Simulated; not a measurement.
# Run report: CoSi, single-point calculation

CoSi (Pm-3m, 2 atoms in the cell), computed with DFT PBEsol, scalar-relativistic, plane waves, PAW, spin-polarised.

The structure derives from a Materials Project entry. Figures and captions count atoms from 1; the log counts them from 0 in places.

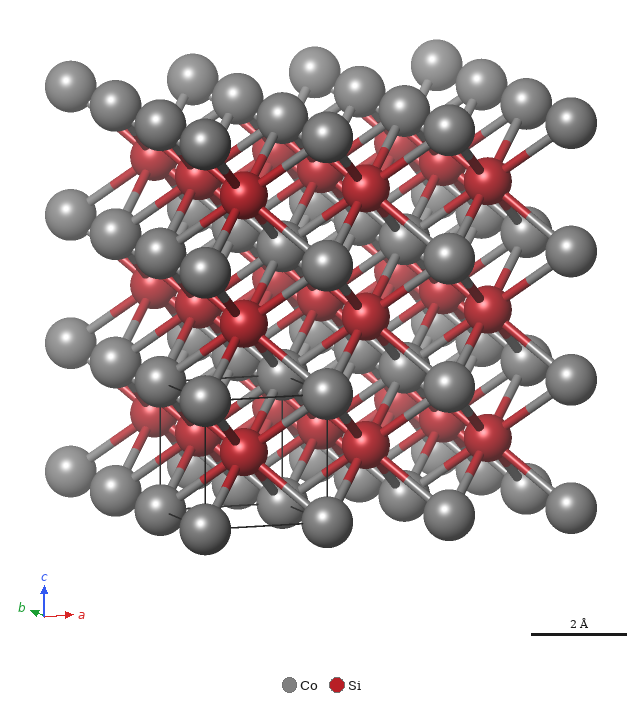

Fig. 1: The structure (ball-and-stick view of the cell of the calculation, repeated 3 × 3 × 3, seen slightly off an axis). Near neighbours in the crystal (not all of them lie inside the picture): Co has 8 Si at 2.38 Å; Si has 8 Co at 2.38 Å.

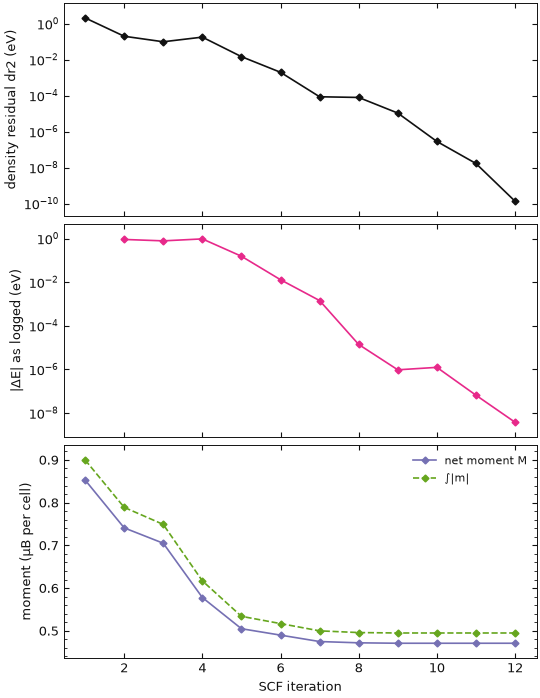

Fig. 2: Convergence of the self-consistent field: density residual dr2, size of the energy change and magnetic moment against the SCF iteration. The residual falls almost steadily, with no more than small rises. The net moment goes from 0.9 to 0.5 μB per cell.

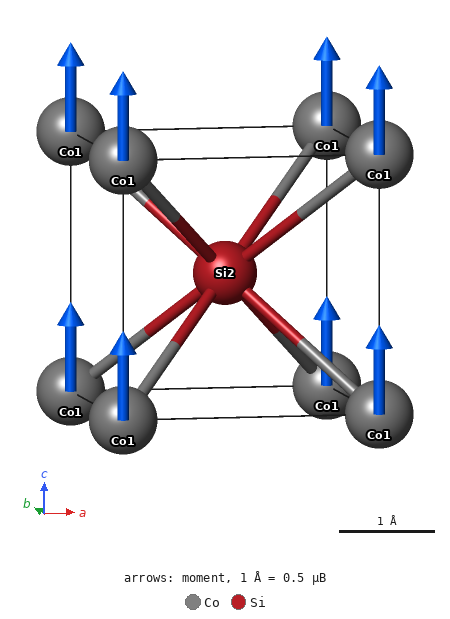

Fig. 3: Magnetic moments of the sites as blue arrows (ball-and-stick view of the cell of the calculation, seen slightly off an axis; atoms are numbered from 1 in the order of the input); small moments hardly show. The run is collinear, so the axis drawn is arbitrary. Site moments: Co1 (0.47 μB). They are counted near the atoms and needn't add up to the moment of the cell.

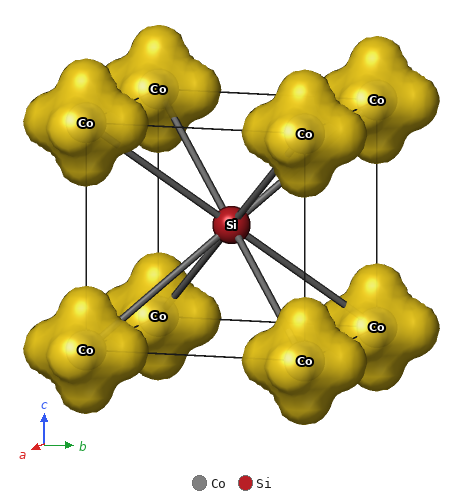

Fig. 4: Isosurface of the magnetisation density (up minus down) at +0.1 e/Å³ (yellow), seen slightly off an axis. Sticks mark near contacts. The outline is the cell set on symmetry axes. The cell of the calculation (2 atoms) carries 0.5 μB net. In a PAW calculation such maps are meaningful between the atoms, not at the nuclei.

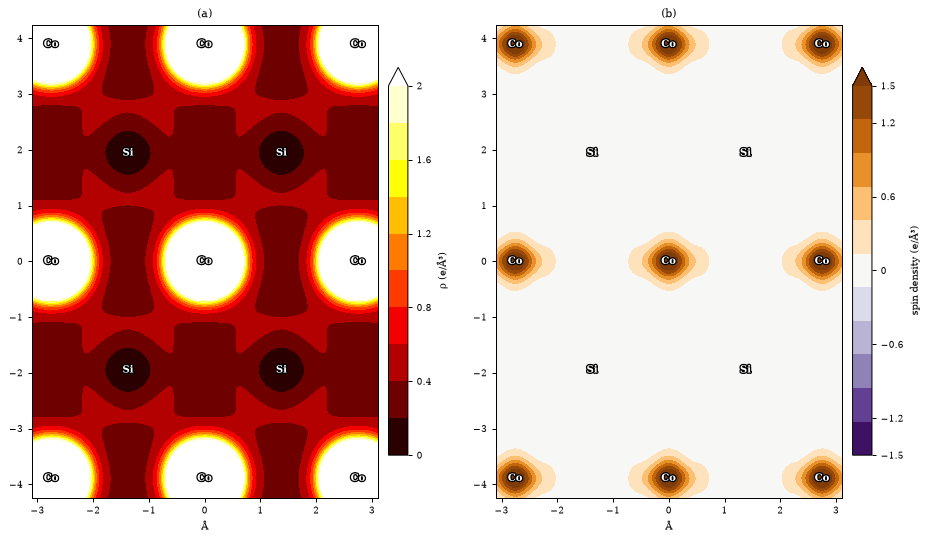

Fig. 5: (a) valence pseudo-density; (b) spin density on the (11̄0) plane of the conventional cell. The plane passes through Co and Si nuclei. Co–Si (2.38 Å): the density is about 0.42 e/Å³ at the midpoint. Away from the nuclei the density in this plane falls to 0.29 e/Å³ at its lowest. The cell of the calculation (2 atoms) carries 0.5 μB net.

These pictures come from the run below.

## The input
```yaml
crystal:
  lattice:
    - [2.7520624448, 0.0, 0.0]
    - [0.0, 2.7520624448, 0.0]
    - [0.0, 0.0, 2.7520624448]
  atoms:
    - { symbol: Co, position: [0.0, 0.0, 0.0], spin: 0.51 }
    - { symbol: Si, position: [0.5, 0.5, 0.5] }
basis:
  ecutwfc: 420
kpoints:
  mp_grid: { grid: [24, 24, 24] }
hamiltonian:
  xc: pbesol
scf:
  occupations: { method: gaussian, width: 0.15 }
output:
  forces: true
  stress: true
  eigenvalues: true
  populations: true
  write_density: true
  write_potential: true
  elf: true
  volumetric_format: npy
magnetization:
  spin_polarized: true
```

Launch command:
```bash
dft run input.yaml --threads 1 --pin off --max-ram 2560MiB --backend cpu --events-out ev --progress --plain --runs-dir out
```

## Log
```
Engine: dft, aarch64-unknown-linux-gnu
Pseudopotentials: kind: paw
Pseudopotential: Co, paw, valence charge 17, recommended cutoff 420 eV (normal), Co.paw
Pseudopotential: Si, paw, valence charge 4, recommended cutoff 420 eV (normal), Si.paw
Functional definition: PBEsol
  exchange = pbesol_x
  correlation = pbesol_c
Crystal: 2 atoms, lattice volume = 20.844 Å³
Basis set: ecut = 420 eV, 437 PW (Γ), exchange–correlation on 40×40×40 points (8 copies of the dense FFT grid, shifted against one another)
Bands: 15, of which v1, the nominal top of the filled ones, is band 11 counted from 1 (10 counted from 0)
Symmetry: 48 space group operations
Space group: Pm-3m (ITA 221), of the structure as read, at distance tolerance 2.8e-5 Å
Magnetic group: BNS 221.92 (UNI 1594), of the structure as read, at distance tolerance 2.8e-5 Å
k-points: 455 of 13824
Non-local potential: Co, projectors of the file, l = 0: 3, l = 1: 2, l = 2: 3, l = 3: 1
Non-local potential: Si, projectors of the file, l = 0: 2, l = 1: 2, l = 2: 2
PAW form: soft (Blöchl's): semilocal exchange-correlation on the pseudo side does not see the compensation charge
PAW frozen core: Co, regenerated for the run's functional, and the local potential with it (the file was generated under x = pbe(κ = 0.804, μ = 0.2195149727645171), c = pbe(β = 0.06672455060314922))
PAW frozen core: Si, regenerated for the run's functional, and the local potential with it (the file was generated under x = pbe(κ = 0.804, μ = 0.2195149727645171), c = pbe(β = 0.06672455060314922))
PAW one-centre angular grid: Co, 590 points (default); XC on 64 Gauss nodes
PAW one-centre angular grid: Si, 110 points (default); XC on 64 Gauss nodes
Initial density: superposition of atomic densities (chi_scale 0.1, normalization cell)
Starting moments: Σ|m| = 0.51 μB on 1 of 2 sites
Initial wavefunctions: pseudopotential atomic-orbital guess
Functional: x = pbesol(κ = 0.804, μ = 0.12345679012345678), c = pbesol(β = 0.046)
SCF iter   1: F=—  HF=-5714.535297 eV  |F-HF|=—  |Δ(HF+E_count)|=         —  Δρ=1.16e-1 (↑2.47e-2 ↓1.16e-1)  dr2=2.10e0  dr2_m=5.00e-1  M=0.853 μB ∫|m|=0.900 μB  β_m=0.30  ethr=3.10e-3  ⟨swp⟩=4.3  Hψ=61773  notcnv=0
Mixer restart at iter 1: flushing history
preconditioner: auto → none  [metal: Δε(μ)=0.019 eV  Ē_g=9.411 eV  σ=0.150 eV  W_gap=0.07  n_scr=6 (ndim 8)  ℏωp=29.3 eV  f_vac=0.000  D(μ)=0.87/eV (n_scr^D=6)  sad-step TF]
SCF iter   2: F=—  HF=-5713.628023 eV  |F-HF|=—  |Δ(HF+E_count)|=   9.07e-1  Δρ=3.30e-2 (↑3.30e-2 ↓2.53e-2)  dr2=2.00e-1  dr2_m=1.17e-1  M=0.741 μB ∫|m|=0.789 μB  β_m=0.32  ethr=3.10e-3  ⟨swp⟩=2.5  Hψ=31951  notcnv=0  defer=83
SCF iter   3: F=—  HF=-5714.409412 eV  |F-HF|=—  |Δ(HF+E_count)|=   7.81e-1  Δρ=1.94e-2 (↑1.94e-2 ↓1.32e-2)  dr2=9.87e-2  dr2_m=3.16e-2  M=0.705 μB ∫|m|=0.749 μB  β_m=0.56  ethr=9.53e-4  ⟨swp⟩=2.4  Hψ=23900  notcnv=0  defer=83
SCF iter   4: F=—  HF=-5715.370210 eV  |F-HF|=—  |Δ(HF+E_count)|=   9.61e-1  Δρ=2.72e-2 (↑6.47e-3 ↓2.72e-2)  dr2=1.79e-1  dr2_m=2.27e-2  M=0.578 μB ∫|m|=0.617 μB  β_m=0.78  ethr=4.70e-4  ⟨swp⟩=2.0  Hψ=27991  notcnv=0  defer=83
SCF iter   5: F=—  HF=-5715.524468 eV  |F-HF|=—  |Δ(HF+E_count)|=   1.54e-1  Δρ=7.82e-3 (↑2.03e-3 ↓7.82e-3)  dr2=1.47e-2  dr2_m=1.72e-3  M=0.505 μB ∫|m|=0.534 μB  β_m=0.88  ethr=4.70e-4  ⟨swp⟩=2.3  Hψ=26063  notcnv=0  defer=124
SCF iter   6: F=—  HF=-5715.537368 eV  |F-HF|=—  |Δ(HF+E_count)|=   1.29e-2  Δρ=4.36e-3 (↑1.54e-3 ↓4.36e-3)  dr2=1.98e-3  dr2_m=1.59e-3  M=0.490 μB ∫|m|=0.517 μB  β_m=0.94  ethr=6.99e-5  ⟨swp⟩=2.0  Hψ=24267  notcnv=0  defer=125
SCF iter   7: F=—  HF=-5715.538802 eV  |F-HF|=—  |Δ(HF+E_count)|=   1.43e-3  Δρ=1.41e-3 (↑7.14e-4 ↓1.41e-3)  dr2=8.63e-5  dr2_m=2.13e-4  M=0.475 μB ∫|m|=0.500 μB  β_m=0.97  ethr=9.44e-6  ⟨swp⟩=2.1  Hψ=18943  notcnv=0  defer=128
SCF iter   8: F=—  HF=-5715.538788 eV  |F-HF|=—  |Δ(HF+E_count)|=   1.39e-5  Δρ=5.34e-4 (↑1.64e-4 ↓5.34e-4)  dr2=7.91e-5  dr2_m=7.28e-6  M=0.472 μB ∫|m|=0.496 μB  β_m=0.86  ethr=4.11e-7  ⟨swp⟩=1.8  Hψ=17196  notcnv=0  defer=128
SCF iter   9: F=—  HF=-5715.538787 eV  |F-HF|=—  |Δ(HF+E_count)|=   9.57e-7  Δρ=1.94e-4 (↑6.89e-5 ↓1.94e-4)  dr2=1.07e-5  dr2_m=8.12e-7  M=0.471 μB ∫|m|=0.495 μB  β_m=0.81  ethr=3.77e-7  ⟨swp⟩=2.1  Hψ=18890  notcnv=0  defer=128
SCF iter  10: F=—  HF=-5715.538788 eV  |F-HF|=—  |Δ(HF+E_count)|=   1.24e-6  Δρ=3.38e-5 (↑1.07e-5 ↓3.38e-5)  dr2=2.83e-7  dr2_m=2.80e-8  M=0.471 μB ∫|m|=0.495 μB  β_m=0.91  ethr=5.10e-8  ⟨swp⟩=2.1  Hψ=16843  notcnv=0  defer=128
SCF iter  11: F=—  HF=-5715.538788 eV  |F-HF|=—  |Δ(HF+E_count)|=   6.56e-8  Δρ=1.10e-5 (↑1.75e-6 ↓1.10e-5)  dr2=1.68e-8  dr2_m=7.22e-9  M=0.471 μB ∫|m|=0.495 μB  β_m=0.94  ethr=1.35e-9  ⟨swp⟩=2.2  Hψ=17869  notcnv=0  defer=128
SCF iter  12: F=-5715.538788 eV  HF=-5715.538788 eV  |F-HF|=1.03e-10  |Δ(HF+E_count)|=   3.78e-9  Δρ=4.93e-7 (↑3.56e-7 ↓4.93e-7)  dr2=1.34e-10  dr2_m=1.87e-12  M=0.471 μB ∫|m|=0.495 μB  ethr=8.00e-11  ⟨swp⟩=5.7  Hψ=71983  notcnv=0
SCF 1 converged in 12 iterations: F = -5715.538788 eV  dr2 = 1.34e-10
  greatest PAW one-centre occupation: 1.001 electrons in one spin orbital (limit 2), on the Co atom at site 0 (counted from 0), in its partial waves of l = 1
the search or the solves at the SCF's close seem to have found levels that the self-consistency loop had missed (the run counts 6). By its estimate they hold under 1e-12 electrons; where the run keeps them, the occupations were computed again with them
SCF converged after 12 iterations
Magnetization: 0.4709 μB (10.7355 up, 10.2645 down)
Absolute magnetization: 0.4954 μB (∫|ρ↑−ρ↓|, with the PAW one-centre terms)
Spin contamination: 0.0062 ħ² per cell (⟨S²⟩ above its minimum at these occupations)
Per-site moments (μB) at R_I (Å): [(0.4732973302823188, 0.9831343458741376), (0.005400103836819389, 0.9831343458741376)]
Free energy (F): -5715.538788 eV
Harris-Foulkes:  -5715.538788 eV  (|F-HF|=1.03e-10)
Internal energy: -5715.516661 eV  (E = F + TS)
E sigma→0 (E₀):  -5715.527724 eV
Entropy (-TS):   -0.022127 eV (-11.064 meV/atom)
Fermi energy:    17.994031 eV
--- Per-component energies (eV) ---
  E_band       = -218.466965
  E_kinetic    = 505.054678
  E_local      = -3453.127563  (includes V_loc(G=0)·N_el)
  E_nonlocal   = 483.516595
  E_hartree    = 1499.135476
  E_xc         = -216.318421
  E_vxc        = -256.565146  (∫ρ·V_xc dr)
  E_paw        = -1984.713650  (= ΣΔE_a)
  E_vpaw       = -495.617429  (= ΣTr[D̂ρ^β])
  E_aug_tail   = 0.000055  (compensation charges beyond the density's cutoff)
  E_ewald      = -2549.283811
  E_core_change = 0.219980  (= ΣΔE_core)
  E_smearing   = -0.022127  (= −TS)
  E_closure    = 0.000000  (closes the sum)
  Σ components = -5715.538788   (vs F -5715.538788, Δ=0.00e0)
--- Forces (eV/Å), atoms counted from 1 ---
  atom   1  Co    -0.00000000     0.00000000    -0.00000000
  atom   2  Si     0.00000000    -0.00000000     0.00000000
  max |Σ_I F_I| component: 2.22e-31 eV/Å
--- Stress (GPa, compression-positive) ---
        0.160554      -0.000000      -0.000000
       -0.000000       0.160554       0.000000
        0.000000       0.000000       0.160554
  P = ⅓ Tr σ = 0.1606 GPa (1.606 kbar)
--- Band table (eV; the first three rows and the last of 910) ---
  k-point 0 ↑: bands = ["-77.2413", "-40.6723", "-40.6723", "-40.6723", "3.4288", "13.7118", "13.7118", "16.4084", "16.4084", "16.4084", "21.0452", "21.0452", "21.0452", "25.5387", "25.5387"]
  k-point 1 ↑: bands = ["-77.2412", "-40.6735", "-40.6722", "-40.6722", "3.4632", "13.6964", "13.7238", "16.3761", "16.3761", "16.4111", "20.7903", "21.1066", "21.1066", "25.5261", "25.7820"]
  k-point 2 ↑: bands = ["-77.2409", "-40.6768", "-40.6719", "-40.6719", "3.5662", "13.6434", "13.7590", "16.2848", "16.2848", "16.4189", "20.1776", "21.2850", "21.2850", "25.4886", "26.3496"]
  k-point 454 ↓: bands = ["-76.6669", "-40.1811", "-40.1811", "-40.1811", "11.9374", "11.9374", "11.9374", "16.5294", "17.7936", "17.7936", "19.2140", "19.2140", "19.2140", "21.8504", "21.8504"]
--- Löwdin populations: 2 sites ---
  site symbol       q [e]    m [muB]
     0     Co     16.6692     0.4495
     1     Si      4.0386     0.0388
  spilling = 0.013912 (of n_electrons = 21.000000)
```

## Results in brief

- outcome: converged
- space group (tolerance 0.01 Å): Pm-3m (221)
- electrons treated: 21
- free energy: −5715.5388 eV
- Fermi energy: 17.994 eV
- gap on the k-point mesh: none (metallic)
- net moment of the cell: 0.47 μB
- integrated absolute moment: 0.50 μB
- pressure: 0.16 GPa
- largest force (length of the vector): under 0.001 eV/Å
- hardware: 1 thread of Arm Neoverse V2, 24 GiB of memory available, shared host
- wall time: 29 s
- peak memory: 0.5 GiB
